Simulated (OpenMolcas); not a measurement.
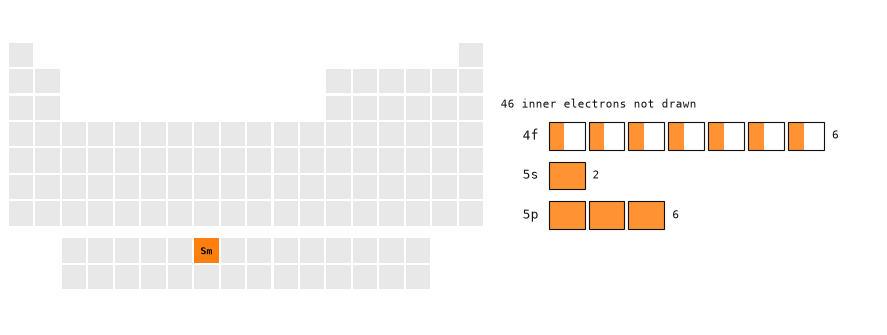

Fig. 1: Left, the place of samarium in the periodic table; right, the outer shells of the leading configuration of the lowest level: a box for each of the 2l + 1 orbitals, shaded by the share of the shell that is filled, with the electron count at the right.

Run report: Sm²⁺, multiconfigurational calculation (part 1 of 2)

System: Sm²⁺, among 2 point charges of −2 e at 2.67 Å, linear (D∞h), whose field is part of the energies.
Method: state-averaged CASSCF, active space 6 electrons in the shell 4f, basis ANO-RCC-VDZP, DKH2 scalar Hamiltonian, spin-orbit coupling by RASSI with atomic mean-field integrals (OpenMolcas).

The input:
```
&GATEWAY
Coord
1

Sm 0.0 0.0 0.0
Basis=ANO-RCC-VDZP
Group=XYZ
NoMove
AngMom=0.0 0.0 0.0
AMFI
XField
1 Angstrom 0
0.000000 0.000000 2.670000 -2.000000
&SEWARD
&RASSCF
FileOrb=start.orb
Symmetry=1
Spin=7
nActEl=6 0 0
Inactive=15 12
Ras2=0 7
CIRoot=7 7 1
SDav=7
CIMx=300
Iter=120 100
PrWF=0.3
OrbListing=Nothing
MaxOrb=0
>>> COPY $Project.JobIph JOB001
&RASSCF
FileOrb=start.orb
Symmetry=1
Spin=5
nActEl=6 0 0
Inactive=15 12
Ras2=0 7
CIRoot=140 140 1
SDav=140
CIMx=300
Iter=120 100
PrWF=0.3
OrbListing=Nothing
MaxOrb=0
CIOnly
>>> COPY $Project.JobIph JOB002
&RASSCF
FileOrb=start.orb
Symmetry=1
Spin=3
nActEl=6 0 0
Inactive=15 12
Ras2=0 7
CIRoot=162 162 1
SDav=588
CIMx=300
Iter=120 100
PrWF=0.3
OrbListing=Nothing
MaxOrb=0
CIOnly
>>> COPY $Project.JobIph JOB003
&RASSCF
FileOrb=start.orb
Symmetry=1
Spin=1
nActEl=6 0 0
Inactive=15 12
Ras2=0 7
CIRoot=162 162 1
SDav=490
CIMx=300
Iter=120 100
PrWF=0.3
OrbListing=Nothing
MaxOrb=0
CIOnly
>>> COPY $Project.JobIph JOB004
&RASSI
NrOfJobIphs=3 7 84 76
1 2 3 4 5 6 7
1 2 3 4 5 6 7 8 9 10 11 12 13 14 15 16 17 18 19 20 21 22 23 24 25 26 27
28 29 30 31 32 33 34 35 36 37 38 39 40 41 42 43 44 45 46 47 48 49 50 51
52 53 54 55 56 57 58 59 60 61 62 63 64 65 66 67 68 69 70 71 72 73 74 75
76 77 78 79 80 81 82 83 84
1 2 3 4 5 6 7 8 9 10 11 12 13 14 15 16 17 18 19 20 21 22 23 24 25 26 27
28 29 30 31 32 33 34 35 36 37 38 39 40 41 42 43 44 45 46 47 48 49 50 51
52 53 54 55 56 57 58 59 60 61 62 63 64 65 66 67 68 69 70 71 72 73 74 75
76
IphNames
JOB001
JOB002
JOB003
EJob
SpinOrbit
DIPRint=1.0
SOCoupling=1000.0
Subsets=2
Property=9
'ANGMOM' 1 'ANGMOM' 2 'ANGMOM' 3 'MLTPL  1' 1 'MLTPL  1' 2 'MLTPL  1' 3
'AMFI' 1 'AMFI' 2 'AMFI' 3
SOProperty=3
'ANGMOM' 1 'ANGMOM' 2 'ANGMOM' 3
```

The file start.orb holds starting orbitals from an earlier step. A driver script formed the levels outside the program, from RASSI's spin-orbit matrix and the active-space energies, averaged over the components of each term or state.

Hardware: 1 thread of Arm Neoverse V1, 24 GiB of memory available, shared host.

Command:
```bash
OMP_NUM_THREADS=1 MOLCAS_MEM=2252 MOLCAS_PROJECT=a pymolcas a.inp > a.log  # once for each step of the input, in one work folder
```

Output (extracts):
```
--- SEWARD ---
Basis set label: SM.ANO-RCC...7S6P4D2F1G.

      Electronic valence basis set:
      ------------------
      Associated Effective Charge  62.000000 au
      Associated Actual Charge     62.000000 au
      Nuclear Model: Point charge

      Shell  nPrim  nBasis  Cartesian Spherical Contaminant
         s      25       7        X
         p      22       6        X
         d      15       4                 X
         f      11       2                 X
         g       4       1                 X
                  Relativistic Douglas-Kroll-Hess integrals:
                    - DKH order of Hamiltonian: 2
                    - DKH order of Properties : 0
                  Atomic mean-field integrals
--- RASSCF ---
Wave function specifications:
      -----------------------------

      Number of closed shell electrons          54
      Number of electrons in active shells       6
      Max number of holes in RAS1 space          0
      Max nr of electrons in RAS3 space          0
      Number of inactive orbitals               27
      Number of active orbitals                  7
      Number of secondary orbitals              34
      Spin quantum number                      3.0
      State symmetry                             1
Orbital specifications:
      -----------------------

      Symmetry species                           1   2
                                                ag  au
      Frozen orbitals                            0   0
      Inactive orbitals                         15  12
      Active orbitals                            0   7
      RAS1 orbitals                              0   0
      RAS2 orbitals                              0   7
      RAS3 orbitals                              0   0
      Secondary orbitals                        21  13
      Deleted orbitals                           0   0
      Number of basis functions                 36  32
      Number of CSFs                             7
      Number of root(s) required                 7
      Iter CI   SX   CI       RASSCF       Energy    max ROT     max BLB   max BLB  Level Ln srch  Step   QN
          iter iter root      energy       change     param      element    value   shift minimum  type update
 Nr of preliminary CI iterations:   1
      Total energies have been shifted. Add               -10000.00 au
        1   1    9    0  -419.45807451    0.00E+00   3.05E-02   12  29 2  1.02E-01*  0.60   0.00    SX    NO
        2   1    9    0  -419.47011497   -1.20E-02* -1.58E-02   12  22 2  4.45E-02*  0.49   0.00    SX    NO
        3   1    8    0  -419.47240323   -2.29E-03*  1.04E-02   11  24 1  2.31E-02*  0.56   0.00    SX    NO
        4   1    8    0  -419.47316512   -7.62E-04*  6.44E-03   14  27 1 -1.56E-02*  0.51   0.00    SX    NO
        5   1    8    0  -419.47344132   -2.76E-04*  2.54E-03   11  24 1  1.01E-02*  0.54   0.61    QN   YES
        6   1    7    0  -419.47365129   -2.10E-04*  3.20E-04   12  22 2  1.14E-03*  0.53   1.03    QN   YES
        7   1    6    0  -419.47365266   -1.37E-06*  1.54E-04   12  22 2  5.08E-04*  0.53   1.48    LS   YES
        8   1    6    0  -419.47365282   -1.61E-07*  6.11E-05   12  22 2  2.03E-04*  0.53   1.00    QN   YES
        9   1    5    0  -419.47365289   -7.11E-08*  1.09E-05   11  24 2 -2.50E-05   0.53   1.16    QN   YES
       10   1    4    0  -419.47365289   -1.97E-09   2.25E-06   15  20 1 -6.79E-06   0.53   1.09    QN   YES
      Convergence after 10 iterations
       11   1    4    0  -419.47365289   -7.09E-11   2.25E-06   10  20 2 -2.18E-06   0.53   1.09    QN   YES
      Natural orbitals and occupation numbers for root  1
      sym 2:   1.000000   1.000000   1.000000   0.000000   1.000000   1.000000   1.000000
      Natural orbitals and occupation numbers for root  2
      sym 2:   1.000000   1.000000   0.000000   1.000000   1.000000   1.000000   1.000000
      Natural orbitals and occupation numbers for root  3
      sym 2:   1.000000   1.000000   1.000000   1.000000   0.000000   1.000000   1.000000
::    RASSCF root number  1 Total energy: -10419.48053537
::    RASSCF root number  2 Total energy: -10419.47824460
::    RASSCF root number  3 Total energy: -10419.47824460
::    RASSCF root number  4 Total energy: -10419.47301930
::    RASSCF root number  5 Total energy: -10419.47301930
::    RASSCF root number  6 Total energy: -10419.46625354
::    RASSCF root number  7 Total energy: -10419.46625354
--- RASSCF ---
Wave function specifications:
      -----------------------------

      Number of closed shell electrons          54
      Number of electrons in active shells       6
      Max number of holes in RAS1 space          0
      Max nr of electrons in RAS3 space          0
      Number of inactive orbitals               27
      Number of active orbitals                  7
      Number of secondary orbitals              34
      Spin quantum number                      2.0
      State symmetry                             1
Orbital specifications:
      -----------------------

      Symmetry species                           1   2
                                                ag  au
      Frozen orbitals                            0   0
      Inactive orbitals                         15  12
      Active orbitals                            0   7
      RAS1 orbitals                              0   0
      RAS2 orbitals                              0   7
      RAS3 orbitals                              0   0
      Secondary orbitals                        21  13
      Deleted orbitals                           0   0
      Number of basis functions                 36  32
      Number of CSFs                           140
      Number of root(s) required               140
      Iter CI   SX   CI       RASSCF       Energy    max ROT     max BLB   max BLB  Level Ln srch  Step   QN
          iter iter root      energy       change     param      element    value   shift minimum  type update
 Nr of preliminary CI iterations:   1
        1   1    0    0-10419.27342642    0.00E+00   0.00E+00   13  26 2 -1.79E-02*  0.00   0.00    SX    NO
      Natural orbitals and occupation numbers for root  1
      sym 2:   0.965221   0.835942   0.858649   0.680376   0.858649   0.835942   0.965221
      Natural orbitals and occupation numbers for root  2
      sym 2:   0.926301   0.913170   0.713751   0.798356   0.827990   0.908687   0.911745
      Natural orbitals and occupation numbers for root  3
      sym 2:   0.926301   0.913170   0.911745   0.713751   0.798356   0.908687   0.827990
::    RASSCF root number  1 Total energy: -10419.37649426
::    RASSCF root number  2 Total energy: -10419.37612552
::    RASSCF root number  3 Total energy: -10419.37612552
::    RASSCF root number  4 Total energy: -10419.37389056
::    RASSCF root number  5 Total energy: -10419.37389056
::    RASSCF root number  6 Total energy: -10419.36231894
::    RASSCF root number  7 Total energy: -10419.36231894
::    RASSCF root number  8 Total energy: -10419.36211895
::    RASSCF root number  9 Total energy: -10419.36211895
::    RASSCF root number 10 Total energy: -10419.36202175
::    RASSCF root number 11 Total energy: -10419.36202175
::    RASSCF root number 12 Total energy: -10419.36157449
::    RASSCF root number 13 Total energy: -10419.36157449
::    RASSCF root number 14 Total energy: -10419.36109818
::    RASSCF root number 15 Total energy: -10419.36109818
::    RASSCF root number 16 Total energy: -10419.36086412
::    RASSCF root number 17 Total energy: -10419.36086412
::    RASSCF root number 18 Total energy: -10419.36017673
::    RASSCF root number 19 Total energy: -10419.36017673
::    RASSCF root number 20 Total energy: -10419.35968093
::    RASSCF root number 21 Total energy: -10419.35968093
::    RASSCF root number 22 Total energy: -10419.35949800
::    RASSCF root number 23 Total energy: -10419.35824160
::    RASSCF root number 24 Total energy: -10419.35800988
::    RASSCF root number 25 Total energy: -10419.35800988
::    RASSCF root number 26 Total energy: -10419.35691740
::    RASSCF root number 27 Total energy: -10419.35691740
::    RASSCF root number 28 Total energy: -10419.35480853
::    RASSCF root number 29 Total energy: -10419.35480853
::    RASSCF root number 30 Total energy: -10419.35248023
--- RASSCF ---
Wave function specifications:
      -----------------------------

      Number of closed shell electrons          54
      Number of electrons in active shells       6
      Max number of holes in RAS1 space          0
      Max nr of electrons in RAS3 space          0
      Number of inactive orbitals               27
      Number of active orbitals                  7
      Number of secondary orbitals              34
      Spin quantum number                      1.0
      State symmetry                             1
Orbital specifications:
      -----------------------

      Symmetry species                           1   2
                                                ag  au
      Frozen orbitals                            0   0
      Inactive orbitals                         15  12
      Active orbitals                            0   7
      RAS1 orbitals                              0   0
      RAS2 orbitals                              0   7
      RAS3 orbitals                              0   0
      Secondary orbitals                        21  13
      Deleted orbitals                           0   0
      Number of basis functions                 36  32
      Number of CSFs                           588
      Number of root(s) required               162
      Iter CI   SX   CI       RASSCF       Energy    max ROT     max BLB   max BLB  Level Ln srch  Step   QN
          iter iter root      energy       change     param      element    value   shift minimum  type update
 Nr of preliminary CI iterations:   1
        1   1    0    0-10419.26793793    0.00E+00   0.00E+00   13  26 2 -2.28E-02*  0.00   0.00    SX    NO
      Natural orbitals and occupation numbers for root  1
      sym 2:   0.897547   0.866254   0.848121   0.814484   0.811158   0.864875   0.897561
      Natural orbitals and occupation numbers for root  2
      sym 2:   0.897561   0.866254   0.897547   0.814484   0.848121   0.864875   0.811158
      Natural orbitals and occupation numbers for root  3
      sym 2:   0.910111   0.859445   0.874471   0.711946   0.874471   0.859445   0.910111
::    RASSCF root number  1 Total energy: -10419.29226194
::    RASSCF root number  2 Total energy: -10419.29226194
::    RASSCF root number  3 Total energy: -10419.29213848
::    RASSCF root number  4 Total energy: -10419.29196958
::    RASSCF root number  5 Total energy: -10419.29196958
::    RASSCF root number  6 Total energy: -10419.29110682
::    RASSCF root number  7 Total energy: -10419.29110682
::    RASSCF root number  8 Total energy: -10419.28989621
::    RASSCF root number  9 Total energy: -10419.28989621
::    RASSCF root number 10 Total energy: -10419.28859172
::    RASSCF root number 11 Total energy: -10419.28859172
::    RASSCF root number 12 Total energy: -10419.28735164
::    RASSCF root number 13 Total energy: -10419.28735164
::    RASSCF root number 14 Total energy: -10419.28628389
::    RASSCF root number 15 Total energy: -10419.28628389
::    RASSCF root number 16 Total energy: -10419.28544967
::    RASSCF root number 17 Total energy: -10419.28544967
::    RASSCF root number 18 Total energy: -10419.28486354
::    RASSCF root number 19 Total energy: -10419.28486354
::    RASSCF root number 20 Total energy: -10419.28449519
::    RASSCF root number 21 Total energy: -10419.28449519
::    RASSCF root number 22 Total energy: -10419.28428695
::    RASSCF root number 23 Total energy: -10419.28428695
::    RASSCF root number 24 Total energy: -10419.28418565
::    RASSCF root number 25 Total energy: -10419.28418565
::    RASSCF root number 26 Total energy: -10419.28415627
::    RASSCF root number 27 Total energy: -10419.28349791
::    RASSCF root number 28 Total energy: -10419.28349791
::    RASSCF root number 29 Total energy: -10419.28346813
::    RASSCF root number 30 Total energy: -10419.28346813
--- RASSCF ---
Wave function specifications:
      -----------------------------

      Number of closed shell electrons          54
      Number of electrons in active shells       6
      Max number of holes in RAS1 space          0
      Max nr of electrons in RAS3 space          0
      Number of inactive orbitals               27
      Number of active orbitals                  7
      Number of secondary orbitals              34
      Spin quantum number                      0.0
      State symmetry                             1
Orbital specifications:
      -----------------------

      Symmetry species                           1   2
                                                ag  au
      Frozen orbitals                            0   0
      Inactive orbitals                         15  12
      Active orbitals                            0   7
      RAS1 orbitals                              0   0
      RAS2 orbitals                              0   7
      RAS3 orbitals                              0   0
      Secondary orbitals                        21  13
      Deleted orbitals                           0   0
      Number of basis functions                 36  32
      Number of CSFs                           490
      Number of root(s) required               162
      Iter CI   SX   CI       RASSCF       Energy    max ROT     max BLB   max BLB  Level Ln srch  Step   QN
          iter iter root      energy       change     param      element    value   shift minimum  type update
 Nr of preliminary CI iterations:   1
        1   1    0    0-10419.22052910    0.00E+00   0.00E+00   13  26 2 -2.62E-02*  0.00   0.00    SX    NO
      Natural orbitals and occupation numbers for root  1
      sym 2:   1.000000   1.000000   1.000000  -0.000000   1.000000   1.000000   1.000000
      Natural orbitals and occupation numbers for root  2
      sym 2:   1.000000   1.000000   1.000000   0.000000   1.000000   1.000000   1.000000
      Natural orbitals and occupation numbers for root  3
      sym 2:   1.000000   1.000000   0.500000   1.000000   0.500000   1.000000   1.000000
::    RASSCF root number  1 Total energy: -10419.25676682
::    RASSCF root number  2 Total energy: -10419.25676682
::    RASSCF root number  3 Total energy: -10419.25438057
::    RASSCF root number  4 Total energy: -10419.25438057
::    RASSCF root number  5 Total energy: -10419.25415907
::    RASSCF root number  6 Total energy: -10419.25263303
::    RASSCF root number  7 Total energy: -10419.25263303
::    RASSCF root number  8 Total energy: -10419.25134695
::    RASSCF root number  9 Total energy: -10419.25134695
::    RASSCF root number 10 Total energy: -10419.25044625
::    RASSCF root number 11 Total energy: -10419.25044625
::    RASSCF root number 12 Total energy: -10419.24980302
::    RASSCF root number 13 Total energy: -10419.24980302
::    RASSCF root number 14 Total energy: -10419.24927603
::    RASSCF root number 15 Total energy: -10419.24927603
::    RASSCF root number 16 Total energy: -10419.24879291
::    RASSCF root number 17 Total energy: -10419.24879291
::    RASSCF root number 18 Total energy: -10419.24834072
::    RASSCF root number 19 Total energy: -10419.24834072
::    RASSCF root number 20 Total energy: -10419.24793826
::    RASSCF root number 21 Total energy: -10419.24793826
::    RASSCF root number 22 Total energy: -10419.24761765
::    RASSCF root number 23 Total energy: -10419.24761765
::    RASSCF root number 24 Total energy: -10419.24741079
::    RASSCF root number 25 Total energy: -10419.24741079
::    RASSCF root number 26 Total energy: -10419.24733936
::    RASSCF root number 27 Total energy: -10419.24667472
::    RASSCF root number 28 Total energy: -10419.24667472
::    RASSCF root number 29 Total energy: -10419.24637203
::    RASSCF root number 30 Total energy: -10419.24637203
```

(Continued in part 2.) Outcome of the run: converged.

The OpenMolcas run behind this needed 91 s on one thread of Arm Neoverse V1. The machine was shared with other jobs.
